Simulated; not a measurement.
# CH₂P (doublet): correlated methods under varied settings at a displaced geometry (v2)

What do other methods and options give for CH₂P (doublet) at this geometry, and how long do they take?

Computed with an electronic-structure code, Gaussian basis. Level: the settings change from run to run.

17 further runs of the same task are left out: 2 for a mislabelled method, 6 that didn't finish, 9 set aside as unsound or not needed.

## Step 1: What is computed

The geometry is a PBE0/def2-TZVP stationary point (not a proven minimum) with its atoms shifted at random (size 0.100 Å).

4 atoms, charge 0, spin multiplicity 2.

Atoms are counted from 1 here; the program's logs count them from 0.

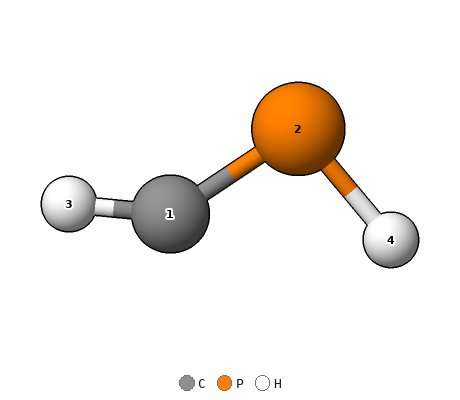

The structure; carbon grey, phosphorus orange, hydrogen white; atoms are numbered from 1 in the order of the file.

## Step 2: NEVPT2(9,5)/6-31G*

File in.yaml:

```yaml
crystal:
  periodic: [false, false, false]
  atoms:
    - {symbol: C, position_ang: [0.115575, -0.180852, 1.114825]}
    - {symbol: P, position_ang: [-0.049299, 0.103603, -0.469839]}
    - {symbol: H, position_ang: [0.027321, 0.316448, 2.064662]}
    - {symbol: H, position_ang: [0.110430, -1.345108, -0.910977]}
basis:
  gaussian: {orbitals: "6-31G*"}
magnetization: {spin_polarized: false, initial_magnetization: 1}
correlation: {method: sc_nevpt2, electrons: outside_noble_gas, active_space: {window: {electrons: 9, orbitals: 5}}}
accuracy: high
```

Command:

```sh
dft run in.yaml --threads 1 --pin off --events-out ev --progress --plain --max-ram 2393MiB
```

The log of the run:

```text
Functional definition: HF
  name "HF"
  cite "Fock, Z. Phys. 61, 126 (1930) doi:10.1007/BF01340294"
  parent pbe
  exchange = exact_x
  correlation = 0
749 factors; integrals over basis functions are off by at most 3.7e-9 eV
mean field evaluation 1: about -10329.1477 eV, gradient 1.4e1 eV
mean field evaluation 2: about -10329.1754 eV, gradient 1.4e1 eV
mean field evaluation 4: about -10330.3161 eV, gradient 2.7e0 eV
mean field evaluation 8: about -10330.4426 eV, gradient 2.8e-1 eV
mean field evaluation 16: about -10310.8278 eV, gradient 3.2e1 eV
mean field evaluation 32: about -10330.4436 eV, gradient 2.8e-1 eV
mean field -10330.44375477 eV, -379.6368057614 hartree, gradient 9.4e-8 eV, S^2 0.750000; 3 other end points of the search recorded, 0 dependent functions left out
reference -10330.44375477 eV, -379.6368057614 hartree; 12, 11 occupied and 26, 27 virtual orbitals, 749 factors
state -10330.44375477 eV, -379.6368057614 hartree
state -10330.44375477 eV, -379.6368057614 hartree; corrected -10335.66733838 eV, -379.8287689184 hartree
WARN: 4 active orbitals are nearly empty or full. The corrections depend on them more than the energy does, and are more stable in an active space without them
Total energy: -10335.66733838 eV, -379.8287689184 hartree
```

Wall time 1 s (1 thread of Arm Neoverse V1, shared host).

From the report: 5 determinants; active occupations 2.00, 2.00, 2.00, 2.00, 1.00. The report marks this result as in doubt.

## Step 3: NEVPT2(3,4)/def2-SVP

in.yaml: that of step 2 with these lines changed.

```diff
@@ -8,5 +8,5 @@
 basis:
-  gaussian: {orbitals: "6-31G*"}
+  gaussian: {orbitals: def2-SVP}
 magnetization: {spin_polarized: false, initial_magnetization: 1}
-correlation: {method: sc_nevpt2, electrons: outside_noble_gas, active_space: {window: {electrons: 9, orbitals: 5}}}
-accuracy: high
+correlation: {method: sc_nevpt2, electrons: outside_noble_gas, active_space: {window: {electrons: 3, orbitals: 4}}}
+output: {forces: true}
```

Launched as before.

The log of the run:

```text
Functional definition: HF
  name "HF"
  cite "Fock, Z. Phys. 61, 126 (1930) doi:10.1007/BF01340294"
  parent pbe
  exchange = exact_x
  correlation = 0
410 factors; integrals over basis functions are off by at most 1.4e-3 eV
mean field evaluation 1: about -10325.6721 eV, gradient 1.6e1 eV
mean field evaluation 2: about -10325.6736 eV, gradient 1.6e1 eV
mean field evaluation 4: about -10327.1230 eV, gradient 2.6e0 eV
mean field evaluation 8: about -10327.2746 eV, gradient 3.0e-3 eV
mean field evaluation 16: about -10320.8100 eV, gradient 7.2e0 eV
mean field -10327.27462554 eV, -379.5203424104 hartree, gradient 2.9e-6 eV, S^2 0.750000; 3 other end points of the search recorded, 0 dependent functions left out
reference -10327.27462554 eV, -379.5203424104 hartree; 12, 11 occupied and 30, 31 virtual orbitals, 410 factors
state -10328.22267182 eV, -379.5551824685 hartree
state -10328.22267182 eV, -379.5551824685 hartree; corrected -10333.61121846 eV, -379.7532079051 hartree
the calculation of the forces begins
Total energy: -10333.61121846 eV, -379.7532079051 hartree
Atom 0 at     0.115575    -0.180852     1.114825 Å, force    -0.142768    -0.428911     0.880026 eV/Å
Atom 1 at    -0.049299     0.103603    -0.469839 Å, force     0.068805    -1.488810    -1.720458 eV/Å
Atom 2 at     0.027321     0.316448     2.064662 Å, force     0.168171     0.273285     0.454638 eV/Å
Atom 3 at     0.110430    -1.345108    -0.910977 Å, force    -0.094209     1.644436     0.385793 eV/Å
Dipole moment:    -0.014552     0.019407     0.077415 e Å
```

It took 0.93 s on 1 thread of Arm Neoverse V1, shared host.

From the report: 24 determinants; active occupations 1.89, 1.00, 0.11, 0.01.

## Step 4: CCSD(T) on ROHF/6-31G*

in.yaml: that of step 3 with these lines changed.

```diff
@@ -8,5 +8,5 @@
 basis:
-  gaussian: {orbitals: def2-SVP}
+  gaussian: {orbitals: "6-31G*", fitting: {mean_field: def2-universal-jkfit}}
 magnetization: {spin_polarized: false, initial_magnetization: 1}
-correlation: {method: sc_nevpt2, electrons: outside_noble_gas, active_space: {window: {electrons: 3, orbitals: 4}}}
+correlation: {method: ccsd_t, electrons: valence, diis_vectors: 4}
 output: {forces: true}
```

Same command.

The log of the run:

```text
Functional definition: HF
  name "HF"
  cite "Fock, Z. Phys. 61, 126 (1930) doi:10.1007/BF01340294"
  parent pbe
  exchange = exact_x
  correlation = 0
239 factors; integrals over basis functions are off by at most 1.1e-1 eV
mean field evaluation 1: about -10329.1739 eV, gradient 1.4e1 eV
mean field evaluation 2: about -10329.9000 eV, gradient 1.1e1 eV
mean field evaluation 4: about -10330.4291 eV, gradient 1.1e0 eV
mean field evaluation 8: about -10329.1733 eV, gradient 1.4e1 eV
mean field evaluation 16: about -10330.4342 eV, gradient 1.0e0 eV
mean field evaluation 32: about -10316.9597 eV, gradient 1.1e1 eV
mean field evaluation 64: about -10322.2207 eV, gradient 2.0e-1 eV
mean field evaluation 96: about -10324.9438 eV, gradient 6.6e-3 eV
mean field evaluation 128: about -10327.6121 eV, gradient 6.1e-3 eV
mean field -10330.44295120 eV, -379.6367762307 hartree, gradient 2.8e-6 eV, S^2 0.750000; 5 other end points of the search recorded, 0 dependent functions left out
mean field evaluation 160: about -10330.8653 eV, gradient 5.4e-1 eV
determinant -10330.44295120 eV, -379.6367762307 hartree, with singles and doubles -10337.19262274 eV, -379.8848220847 hartree
determinant -10327.83085034 eV, -379.5407832948 hartree, with singles and doubles -10334.03755207 eV, -379.7688753762 hartree
determinant -10327.61208565 eV, -379.5327438407 hartree, with singles and doubles -10334.36826426 eV, -379.7810288250 hartree
6 core orbitals not correlated: weight in the atoms' cores, before any rotation towards them, 1.000 or more for the frozen orbitals, at most 0.000 for the correlated occupied ones
reference -10330.44295120 eV, -379.6367762307 hartree; 6, 5 occupied and 26, 27 virtual orbitals, 239 factors
second order -5.77473315 eV of doubles, -0.06724482 eV of singles
cycle   1  -6.74961666 eV  change    5.5e-5 eV  update   1.8e-3
cycle   2  -6.75036263 eV  change   -7.5e-4 eV  update   1.2e-3
cycle   3  -6.74980358 eV  change    5.6e-4 eV  update   5.3e-4
cycle   4  -6.75033805 eV  change   -5.3e-4 eV  update   2.9e-4
cycle   5  -6.75087047 eV  change   -5.3e-4 eV  update   1.0e-4
cycle   6  -6.75089755 eV  change   -2.7e-5 eV  update   4.4e-5
cycle   7  -6.75089603 eV  change    1.5e-6 eV  update   2.9e-5
cycle   8  -6.75084343 eV  change    5.3e-5 eV  update   1.5e-5
cycle   9  -6.75083864 eV  change    4.8e-6 eV  update   5.1e-6
cycle  10  -6.75084031 eV  change   -1.7e-6 eV  update   2.5e-6
cycle  11  -6.75084244 eV  change   -2.1e-6 eV  update   1.3e-6
cycle  12  -6.75084346 eV  change   -1.0e-6 eV  update   7.6e-7
perturbative correction -0.28971482 eV, -0.0106468234 hartree
the calculation of the forces begins
Total energy: -10337.48350948 eV, -379.8955119753 hartree
Atom 0 at     0.115575    -0.180852     1.114825 Å, force    -0.073716    -0.318981     0.960965 eV/Å
Atom 1 at    -0.049299     0.103603    -0.469839 Å, force     0.030047    -1.077602    -1.466505 eV/Å
Atom 2 at     0.027321     0.316448     2.064662 Å, force     0.117484     0.211447     0.308963 eV/Å
Atom 3 at     0.110430    -1.345108    -0.910977 Å, force    -0.073815     1.185136     0.196577 eV/Å
Dipole moment:    -0.014753     0.020630     0.092761 e Å
```

Wall time 2.4 s (1 thread of Arm Neoverse V1, shared host).

From the report: correlation -7.0406 eV; T1 0.036; largest double amplitude 0.15.

## Step 5: CASSCF(3,7)/def2-mTZVP

in.yaml: that of step 4 with these lines changed.

```diff
@@ -8,5 +8,5 @@
 basis:
-  gaussian: {orbitals: "6-31G*", fitting: {mean_field: def2-universal-jkfit}}
+  gaussian: {orbitals: def2-mTZVP}
 magnetization: {spin_polarized: false, initial_magnetization: 1}
-correlation: {method: ccsd_t, electrons: valence, diis_vectors: 4}
+correlation: {active_space: {window: {electrons: 3, orbitals: 7}}}
 output: {forces: true}
```

The command is unchanged.

The log of the run:

```text
Functional definition: HF
  name "HF"
  cite "Fock, Z. Phys. 61, 126 (1930) doi:10.1007/BF01340294"
  parent pbe
  exchange = exact_x
  correlation = 0
422 factors; integrals over basis functions are off by at most 1.3e-3 eV
mean field evaluation 1: about -10329.4213 eV, gradient 1.9e1 eV
mean field evaluation 2: about -10329.4275 eV, gradient 1.9e1 eV
mean field evaluation 4: about -10331.1045 eV, gradient 2.7e0 eV
mean field evaluation 8: about -10331.2757 eV, gradient 1.2e-1 eV
mean field evaluation 16: about -10331.2342 eV, gradient 2.1e0 eV
mean field -10331.27589699 eV, -379.6673864240 hartree, gradient 2.0e-6 eV, S^2 0.750000; 2 other end points of the search recorded, 0 dependent functions left out
reference -10331.27589699 eV, -379.6673864240 hartree; 12, 11 occupied and 35, 36 virtual orbitals, 422 factors
state -10332.38830061 eV, -379.7082665031 hartree
the calculation of the forces begins
Total energy: -10332.38830061 eV, -379.7082665031 hartree
Atom 0 at     0.115575    -0.180852     1.114825 Å, force     0.003299    -0.191976     1.760307 eV/Å
Atom 1 at    -0.049299     0.103603    -0.469839 Å, force     0.057451    -1.593562    -1.879171 eV/Å
Atom 2 at     0.027321     0.316448     2.064662 Å, force     0.100970    -0.015495    -0.279899 eV/Å
Atom 3 at     0.110430    -1.345108    -0.910977 Å, force    -0.161720     1.801034     0.398763 eV/Å
Dipole moment:    -0.018633     0.017443     0.114496 e Å
```

It took 2.3 s on 1 thread of Arm Neoverse V1, shared host.

From the report: 147 determinants; active occupations 1.88, 0.99, 0.11, 0.01, 0.00, 0.00, 0.00.

## Step 6: BCCD on UHF/6-31++G**

in.yaml: that of step 5 with these lines changed.

```diff
@@ -8,5 +8,4 @@
 basis:
-  gaussian: {orbitals: def2-mTZVP}
-magnetization: {spin_polarized: false, initial_magnetization: 1}
-correlation: {active_space: {window: {electrons: 3, orbitals: 7}}}
-output: {forces: true}
+  gaussian: {orbitals: "6-31++G**"}
+magnetization: {spin_polarized: true, initial_magnetization: 1}
+correlation: {method: bccd, electrons: outside_noble_gas}
```

Launched as before.

The log of the run:

```text
Functional definition: HF
  name "HF"
  cite "Fock, Z. Phys. 61, 126 (1930) doi:10.1007/BF01340294"
  parent pbe
  exchange = exact_x
  correlation = 0
482 factors; integrals over basis functions are off by at most 7.3e-4 eV
mean field evaluation 1: about -10328.5292 eV, gradient 1.6e1 eV
mean field evaluation 2: about -10328.5660 eV, gradient 1.6e1 eV
mean field evaluation 4: about -10330.5722 eV, gradient 2.7e0 eV
mean field evaluation 8: about -10330.8570 eV, gradient 8.3e-1 eV
mean field evaluation 16: about -10331.0602 eV, gradient 1.9e-4 eV
mean field evaluation 32: about -10330.4203 eV, gradient 1.7e0 eV
mean field evaluation 64: about -10330.5525 eV, gradient 8.8e-1 eV
mean field evaluation 96: about -10327.4821 eV, gradient 7.8e0 eV
mean field evaluation 128: about -10328.0340 eV, gradient 1.9e-1 eV
mean field evaluation 160: about -10323.5499 eV, gradient 1.3e1 eV
mean field evaluation 192: about -10326.2716 eV, gradient 1.4e1 eV
mean field evaluation 224: about -10325.5083 eV, gradient 4.9e-3 eV
mean field evaluation 256: about -10328.1932 eV, gradient 1.2e-3 eV
mean field evaluation 288: about -10328.0341 eV, gradient 1.9e-1 eV
mean field evaluation 320: about -10328.1994 eV, gradient 8.8e-4 eV
mean field -10331.06021137 eV, -379.6594601236 hartree, gradient 1.9e-6 eV, S^2 1.179821; 7 other end points of the search recorded, 0 dependent functions left out
determinant -10331.06021137 eV, -379.6594601236 hartree, with singles and doubles -10337.74495876 eV, -379.9051200592 hartree
determinant -10328.19938570 eV, -379.5543267195 hartree, with singles and doubles -10334.24018263 eV, -379.7763219120 hartree
determinant -10328.19323209 eV, -379.5541005787 hartree, with singles and doubles -10334.74829937 eV, -379.7949948579 hartree
determinant -10328.03441199 eV, -379.5482640473 hartree, with singles and doubles -10334.97859017 eV, -379.8034578885 hartree
6 core orbitals not correlated: weight in the atoms' cores, before any rotation towards them, 1.000 or more for the frozen orbitals, at most 0.000 for the correlated occupied ones
reference -10331.06021137 eV, -379.6594601236 hartree; 6, 5 occupied and 42, 43 virtual orbitals, 482 factors
second order -5.46261787 eV of doubles, -0.00000000 eV of singles
cycle   1  -6.68035101 eV  change   -1.8e-1 eV  update   4.6e-2
cycle   2  -6.70370934 eV  change   -2.3e-2 eV  update   1.8e-2
cycle   3  -6.68852196 eV  change    1.5e-2 eV  update   1.3e-2
cycle   4  -6.68890814 eV  change   -3.9e-4 eV  update   8.6e-3
cycle   5  -6.68630757 eV  change    2.6e-3 eV  update   5.1e-3
cycle   6  -6.68519282 eV  change    1.1e-3 eV  update   2.2e-3
cycle   7  -6.68519393 eV  change   -1.1e-6 eV  update   7.2e-4
cycle   8  -6.68552740 eV  change   -3.3e-4 eV  update   2.6e-4
cycle   9  -6.68562932 eV  change   -1.0e-4 eV  update   1.2e-4
cycle  10  -6.68573187 eV  change   -1.0e-4 eV  update   6.8e-5
cycle  11  -6.68574519 eV  change   -1.3e-5 eV  update   3.0e-5
cycle  12  -6.68575752 eV  change   -1.2e-5 eV  update   1.3e-5
Total energy: -10337.74596889 eV, -379.9051571809 hartree
```

It took 5.5 s on 1 thread of Arm Neoverse V1, shared host.

From the report: ⟨S²⟩ of the determinant 1.180 (pure doublet: 0.75); correlation -6.6858 eV; largest double amplitude 0.09.

## Step 7: HF/cc-pVDZ

in.yaml: that of step 6 with these lines changed.

```diff
@@ -8,4 +8,6 @@
 basis:
-  gaussian: {orbitals: "6-31++G**"}
-magnetization: {spin_polarized: true, initial_magnetization: 1}
-correlation: {method: bccd, electrons: outside_noble_gas}
+  gaussian: {orbitals: cc-pVDZ}
+magnetization: {spin_polarized: false, initial_magnetization: 1}
+hamiltonian: {xc: hf}
+scf: {lower_state_search: light}
+output: {orbitals: {seedname: orbitals}}
```

The command is unchanged.

The log of the run:

```text
Functional definition: HF
  name "HF"
  cite "Fock, Z. Phys. 61, 126 (1930) doi:10.1007/BF01340294"
  parent pbe
  exchange = exact_x
  correlation = 0
413 factors; integrals over basis functions are off by at most 1.1e-3 eV
mean field evaluation 1: about -10329.6255 eV, gradient 1.6e1 eV
mean field evaluation 2: about -10329.6296 eV, gradient 1.6e1 eV
mean field evaluation 4: about -10330.9696 eV, gradient 2.6e0 eV
mean field evaluation 8: about -10331.1173 eV, gradient 3.5e-3 eV
mean field evaluation 16: about -10312.9809 eV, gradient 1.4e1 eV
mean field -10331.11734109 eV, -379.6615596022 hartree, gradient 2.1e-5 eV, S^2 0.750000; 0 other end points of the search recorded, 0 dependent functions left out
reference -10331.11734109 eV, -379.6615596022 hartree; 12, 11 occupied and 30, 31 virtual orbitals, 413 factors
Total energy: -10331.11734109 eV, -379.6615596022 hartree
```

Wall time 0.27 s (1 thread of Arm Neoverse V1, shared host).

## Step 8: BCCD on UHF/cc-pVDZ

in.yaml: that of step 7 with these lines changed.

```diff
@@ -9,5 +9,3 @@
   gaussian: {orbitals: cc-pVDZ}
-magnetization: {spin_polarized: false, initial_magnetization: 1}
-hamiltonian: {xc: hf}
-scf: {lower_state_search: light}
-output: {orbitals: {seedname: orbitals}}
+magnetization: {spin_polarized: true, initial_magnetization: 1}
+correlation: {method: bccd, electrons: all}
```

Same command.

The log of the run:

```text
Functional definition: HF
  name "HF"
  cite "Fock, Z. Phys. 61, 126 (1930) doi:10.1007/BF01340294"
  parent pbe
  exchange = exact_x
  correlation = 0
413 factors; integrals over basis functions are off by at most 1.1e-3 eV
mean field evaluation 1: about -10329.6403 eV, gradient 1.2e1 eV
mean field evaluation 2: about -10329.6444 eV, gradient 1.2e1 eV
mean field evaluation 4: about -10331.0821 eV, gradient 2.6e0 eV
mean field evaluation 8: about -10331.3308 eV, gradient 7.9e-1 eV
mean field evaluation 16: about -10331.5169 eV, gradient 2.8e-4 eV
mean field evaluation 32: about -10331.0194 eV, gradient 1.1e0 eV
mean field evaluation 64: about -10331.5125 eV, gradient 6.3e-1 eV
mean field evaluation 96: about -10328.6565 eV, gradient 1.9e-3 eV
mean field evaluation 128: about -10328.4765 eV, gradient 2.8e-3 eV
mean field evaluation 160: about -10328.6380 eV, gradient 2.1e-2 eV
mean field evaluation 192: about -10328.6565 eV, gradient 1.2e-3 eV
mean field evaluation 224: about -10328.4824 eV, gradient 3.5e-1 eV
mean field -10331.51693766 eV, -379.6762445053 hartree, gradient 2.0e-6 eV, S^2 1.164874; 7 other end points of the search recorded, 0 dependent functions left out
determinant -10331.51693766 eV, -379.6762445053 hartree, with singles and doubles -10338.58817708 eV, -379.9361077610 hartree
determinant -10328.65654436 eV, -379.5711269903 hartree, with singles and doubles -10335.56778447 eV, -379.8251103799 hartree
determinant -10328.63808685 eV, -379.5704486893 hartree, with singles and doubles -10335.04084659 eV, -379.8057457699 hartree
determinant -10328.47651829 eV, -379.5645111545 hartree, with singles and doubles -10335.78617175 eV, -379.8331359644 hartree
reference -10331.51693766 eV, -379.6762445053 hartree; 12, 11 occupied and 30, 31 virtual orbitals, 413 factors
second order -5.82487315 eV of doubles, -0.00000000 eV of singles
cycle   1  -7.06895156 eV  change    2.3e-3 eV  update   4.0e-2
cycle   2  -7.08315201 eV  change   -1.4e-2 eV  update   1.6e-2
cycle   3  -7.06488445 eV  change    1.8e-2 eV  update   1.2e-2
cycle   4  -7.06343554 eV  change    1.4e-3 eV  update   7.7e-3
cycle   5  -7.06282308 eV  change    6.1e-4 eV  update   4.0e-3
cycle   6  -7.06304616 eV  change   -2.2e-4 eV  update   1.7e-3
cycle   7  -7.06364820 eV  change   -6.0e-4 eV  update   5.6e-4
cycle   8  -7.06385778 eV  change   -2.1e-4 eV  update   1.9e-4
cycle   9  -7.06385472 eV  change    3.1e-6 eV  update   9.6e-5
cycle  10  -7.06394145 eV  change   -8.7e-5 eV  update   5.1e-5
cycle  11  -7.06395902 eV  change   -1.8e-5 eV  update   2.0e-5
Total energy: -10338.58089668 eV, -379.9358402111 hartree
```

It took 7 s on 1 thread of Arm Neoverse V1, shared host.

From the report: ⟨S²⟩ of the determinant 1.165 (pure doublet: 0.75); correlation -7.0640 eV; largest double amplitude 0.14.

(Continued in part 2 of 2.)
